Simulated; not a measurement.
# Ca₅P₈: crystal structure

Ca₅P₈, monoclinic, space group C2/m (No. 12), with a = 6.925 Å, b = 11.920 Å, c = 7.510 Å and β = 108.1°. Cell and atoms were relaxed with PBE.

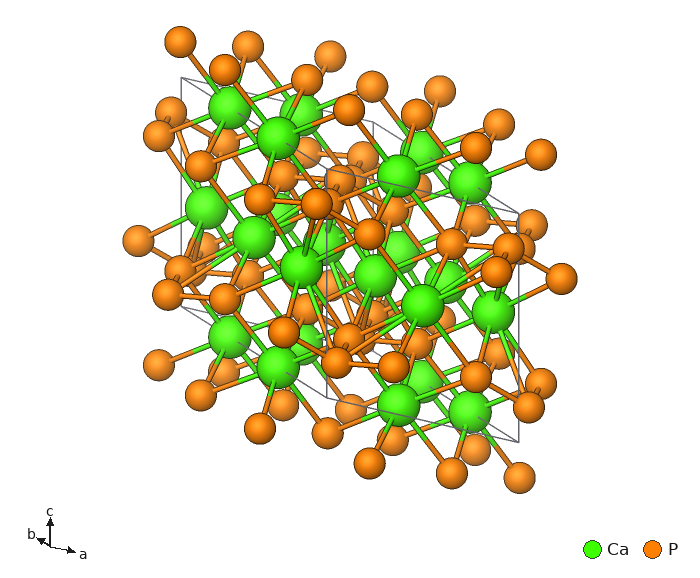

The frame is the conventional cell. Atoms beyond the cell are drawn where they complete the neighbours of those inside.

Of the 10 Ca atoms in the cell, 6 have eight P neighbours, 2.88–3.38 Å away. The other 4 have six P neighbours, 2.95–2.97 Å away, at the corners of an octahedron. The bonds link all atoms into one three-dimensional net.

The conventional cell holds 2 formula units in 589.1 Å³, which makes a density of 2.53 g/cm³. The run says nothing on whether this crystal structure is the stable one.

The run (cell relaxation, PBE, Ca5P8, 13 atoms, k-mesh 5×5×4, cutoff 420 eV) took 51 s on 1 thread of AMD EPYC 9R45 (Zen 5), shared host.
